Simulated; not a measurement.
# CH3AgF3P: reading failed and doubtful runs

Aim: try 3 inputs for CH3AgF3P as typed, read how each ends, and find what has to change.

Method: the settings change from run to run; program: unnamed code, Gaussian basis.

**1. The molecule**

The geometry comes from an earlier relaxation with PBE0-D4 in a triple-zeta def2 set; it is a stationary point, not always the lowest conformer. Ag takes a core potential in def2 sets; no spin-orbit term is included.

SMILES `[CH3][Ag-][P+](F)(F)F`, 9 atoms, charge 0, spin multiplicity 1.

Atoms are counted from 1 here; the program's logs count them from 0.

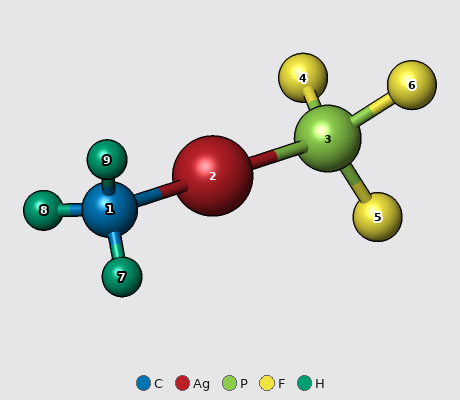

The geometry (carbon blue, silver red, phosphorus green, fluorine yellow, hydrogen teal); atoms are numbered from 1 in the order of the file.

As a file:

```tsv
atom	x (Å)	y (Å)	z (Å)
C1	-0.2809	-1.8644	1.3380
Ag2	-0.0279	-0.1827	0.1313
P3	0.2552	1.6944	-1.2161
F4	-0.6038	1.8160	-2.5028
F5	1.6572	1.9602	-1.8262
F6	-0.0182	3.0928	-0.6010
H7	0.6594	-2.1275	1.8280
H8	-0.6102	-2.7172	0.7400
H9	-1.0308	-1.6717	2.1087
```

**2. Try 1**

File in.yaml:

```yaml
crystal:
  periodic: [false, false, false]
  atoms:
    - {symbol: C, position_ang: [-0.233350, -1.865688, 1.397064]}
    - {symbol: Ag, position_ang: [0.214966, -0.248814, 0.377871]}
    - {symbol: P, position_ang: [0.472646, 1.584720, -1.113354]}
    - {symbol: F, position_ang: [-0.627488, 1.998844, -2.406528]}
    - {symbol: F, position_ang: [1.641711, 2.082296, -1.571065]}
    - {symbol: F, position_ang: [0.333309, 3.107776, -0.473384]}
    - {symbol: H, position_ang: [0.689029, -2.267210, 1.967191]}
    - {symbol: H, position_ang: [-0.661050, -2.725010, 0.849278]}
    - {symbol: H, position_ang: [-1.174194, -1.670798, 2.257043]}
basis:
  gaussian: {orbitals: def2-mTZVPP}
total_charge: -2
hamiltonian: {xc: {name: BHLYP}}
scf: {lower_state_search: full}
```

Command:

```console
$ dft run in.yaml --threads 4 --pin off --events-out ev --progress --plain --max-ram 11315MiB
```

Log:

```text
Functional definition: BHLYP
  name "BHLYP"
  cite "Becke, J. Chem. Phys. 98, 1372 (1993) doi:10.1063/1.464304"
  cite "Becke, Phys. Rev. A 38, 3098 (1988) doi:10.1103/PhysRevA.38.3098"
  cite "Lee, Yang & Parr, Phys. Rev. B 37, 785 (1988) doi:10.1103/PhysRevB.37.785"
  parameter a = 0.5
  exchange = (1 - a)*b88_x + a*exact_x
  correlation = lyp_c
1684 factors; their error is unknown
mean field evaluation 1: about -22503.1709 eV, gradient 6.0e1 eV
mean field evaluation 2: about -22371.3572 eV, gradient 1.9e2 eV
mean field evaluation 4: about -22516.3700 eV, gradient 1.7e1 eV
mean field evaluation 8: about -22517.1256 eV, gradient 5.2e-1 eV
mean field evaluation 16: about -22517.3842 eV, gradient 2.5e-1 eV
mean field evaluation 32: about -22517.3849 eV, gradient 3.8e-5 eV
mean field evaluation 64: about -22517.1671 eV, gradient 1.7e-1 eV
mean field evaluation 96: about -22517.1207 eV, gradient 3.7e-1 eV
mean field -22517.38486512 eV, -827.4986309614 hartree, gradient 1.9e-5 eV, S^2 0.000000; 6 other end points of the search recorded, 0 dependent functions left out
reference -22517.38506534 eV, -827.4986383196 hartree; 36, 36 occupied and 130, 130 virtual orbitals, 1684 factors
Total energy: -22517.38506534 eV, -827.4986383196 hartree
```

Wall time 13 s (4 threads of Arm Neoverse V1, shared host); peak memory 0.68 GiB.

Diagnosis: The run converged, but a converged run isn't a right one. The charge is far from anything that the molecule holds. Its coordinates are also moved off the relaxed structure (shortest distance 1.11 Å, against 1.09 Å), and have to be restored too. It asks for charge -2; the species has 0. Its energy belongs to another ion. Cure: type the charge that the molecule really has.

**3. Try 2**

File in.yaml:

```yaml
crystal:
  periodic: [false, false, false]
  atoms:
    - {symbol: C, position_ang: [-0.280927, -1.864373, 1.338044]}
    - {symbol: Ag, position_ang: [-0.027859, -0.182655, 0.131258]}
    - {symbol: P, position_ang: [0.255229, 1.694445, -1.216055]}
    - {symbol: F, position_ang: [-0.603755, 1.816030, -2.502840]}
    - {symbol: F, position_ang: [1.657198, 1.960187, -1.826167]}
    - {symbol: F, position_ang: [-0.018212, 3.092773, -0.600971]}
    - {symbol: H, position_ang: [0.659363, -2.127471, 1.827979]}
    - {symbol: H, position_ang: [-0.610226, -2.717197, 0.740001]}
    - {symbol: H, position_ang: [-1.030810, -1.671729, 2.108742]}
basis:
  gaussian: {orbitals: def2-TZVP, point_charges: [{charge: 2.00, position_ang: [4.232, -0.114, -0.932]}]}
total_charge: 1
magnetization: {spin_polarized: true, initial_magnetization: 1}
hamiltonian: {xc: {name: B3LYP-D3}, dispersion: d4}
scf: {lower_state_search: off}
output: {forces: true}
```

Launched as before.

Log:

```text
Error: YAML parse error: error: line 17 column 19: hamiltonian.xc: no functional is named "B3LYP-D3"; the names, which are not case-sensitive, are SVWN5, SPW92, PBE, PBE0, PBEsol, revPBE, revPBE0, RPBE, rPW86-PBE, HSE06, wPBEh, LC-wPBE, HISS, HF, BLYP, B3LYP, B3LYP5, BHLYP, CAM-B3LYP, r2SCAN, r2SCANh, r2SCAN0, r2SCAN50, B97, wB97, wB97X, wB97X-V, B97M-V, wB97M-V, B2PLYP, B2GP-PLYP, PBE0-DH, PBE-QIDH
  --> <input>:17:19
   |
15 | total_charge: 1
16 | magnetization: {spin_polarized: true, initial_magnetization: 1}
17 | hamiltonian: {xc: {name: B3LYP-D3}, dispersion: d4}
   |                   ^ hamiltonian.xc: no functional is named "B3LYP-D3"; the names, which are not case-sensitive, are SVWN5, SPW92, PBE, PBE0, PBEsol, revPBE, revPBE0, RPBE, rPW86-PBE, HSE06, wPBEh, LC-wPBE, HISS, HF, BLYP, B3LYP, B3LYP5, BHLYP, CAM-B3LYP, r2SCAN, r2SCANh, r2SCAN0, r2SCAN50, B97, wB97, wB97X, wB97X-V, B97M-V, wB97M-V, B2PLYP, B2GP-PLYP, PBE0-DH, PBE-QIDH
18 | scf: {lower_state_search: off}
19 | output: {forces: true}
   |
```

Run time: 0.05 s. Hardware: 4 threads of Arm Neoverse V1, shared host.

Diagnosis: Refused before any calculation. The method's name isn't one that the program takes here. It also asks for charge 1 and multiplicity 2, another species or state than the molecule above. Fix: name a functional that the program knows, and remove the point charge, and set charge and spin to those of the species named.

**4. Try 3**

File in.yaml:

```yaml
crystal:
  periodic: [false, false, false]
  atoms:
    - {symbol: C, position_ang: [-0.294974, -1.957592, 1.404946]}
    - {symbol: Ag, position_ang: [-0.029252, -0.191788, 0.137821]}
    - {symbol: P, position_ang: [0.267990, 1.779167, -1.276858]}
    - {symbol: F, position_ang: [-0.633943, 1.906831, -2.627982]}
    - {symbol: F, position_ang: [1.740058, 2.058196, -1.917476]}
    - {symbol: F, position_ang: [-0.019123, 3.247412, -0.631020]}
    - {symbol: H, position_ang: [0.692331, -2.233844, 1.919378]}
    - {symbol: H, position_ang: [-0.640737, -2.853057, 0.777001]}
    - {symbol: H, position_ang: [-1.082350, -1.755315, 2.214179]}
basis:
  gaussian: {orbitals: STO-3G}
hamiltonian: {xc: {name: HF}, dispersion: d2}
correlation: {electrons: all}
```

Launched as before.

Log:

```text
Error: YAML parse error: error: line 15 column 43: hamiltonian.dispersion: `d2` is not `none`, `rvv10`, `d3bj`, `d3bjatm`, `d4` or a map `{method: …, s8: …, a1: …, a2_bohr: …}` (numbers without units, a2 in bohr) or `{method: …, functional: …}`
  --> <input>:15:43
   |
13 | basis:
14 |   gaussian: {orbitals: STO-3G}
15 | hamiltonian: {xc: {name: HF}, dispersion: d2}
   |                                           ^ hamiltonian.dispersion: `d2` is not `none`, `rvv10`, `d3bj`, `d3bjatm`, `d4` or a map `{method: …, s8: …, a1: …, a2_bohr: …}` (numbers without units, a2 in bohr) or `{method: …, functional: …}`
16 | correlation: {electrons: all}
   |
```

It took 0.05 s on 4 threads of Arm Neoverse V1, shared host.

**Diagnosis.** Refused before any calculation. d2 isn't among the dispersion terms that the program offers. Its coordinates are also moved off the relaxed structure (shortest distance 1.15 Å, against 1.09 Å), and have to be restored too. Cure: name d3bj, d3bjatm, d4 or rvv10, or leave the key out.

**5. How the tries ended**

```tsv
try	level	ended	cause	time
1	BHLYP/def2-mTZVPP	converged	the charge is far from anything that the molecule holds	13 s
2	B3LYP-D3/def2-TZVP	refused	the method's name isn't one that the program takes here	0.05 s
3	HF/STO-3G	refused	d2 isn't among the dispersion terms that the program offers	0.05 s
```

In words: 1 converged, 2 refused. A refusal costs next to no computing time. The dangerous case is the input that converges on a wrong geometry, charge, spin, basis or grid: often only a look at the input shows it.

A small anion of this charge may not be bound in the gas phase; the finite basis can hold electrons that would leave.
